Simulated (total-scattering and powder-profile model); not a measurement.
# In₃Ru: G(r) from the crystal structure

In₃Ru (space group P4₂/mnm, No. 136); a = 7.029 Å and c = 7.314 Å (computed by DFT). G(r) = 4πr(ρ(r) − ρ₀) was simulated for X-rays from the atoms' positions and thermal motion, cut at Q = 20 Å⁻¹ as a measurement would be.

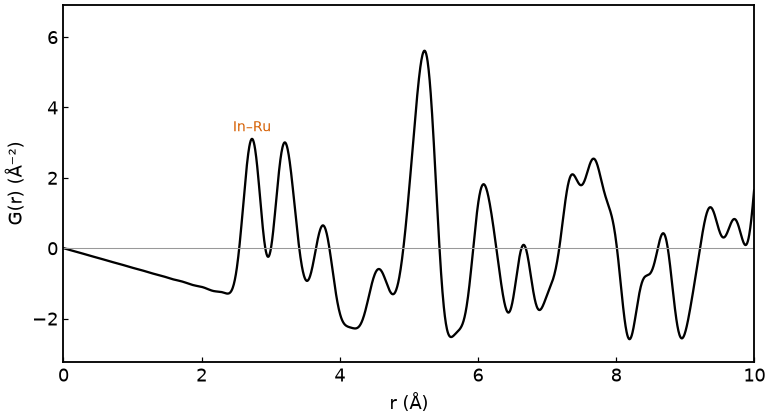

In–Ru pairs make the first peak, at 2.73 Å. In the structure In has on average 2.7 Ru neighbours at 2.66 to 2.79 Å. Next come In–In pairs at 3.09 to 3.28 Å and Ru–Ru pairs at 3.10 Å. Below the first distance there are no pairs, so G(r) falls along −4πρ₀r, here with ρ₀ = 0.044 atoms/Å³; the ripples on that line and between the peaks come from the cut at Q = 20 Å⁻¹.

| pair | distance (Å) | neighbours per first atom |
| --- | --- | --- |
| In–Ru | 2.66 to 2.79 | 2.7 |
| In–In | 3.09 to 3.28 | 6 |
| Ru–Ru | 3.10 | 1 |
| In–In | 3.46 | 0.7 |
| In–In | 3.66 to 3.85 | 4 |
| In–Ru | 4.52 | 1.3 |
| In–In | 4.64 | 0.7 |
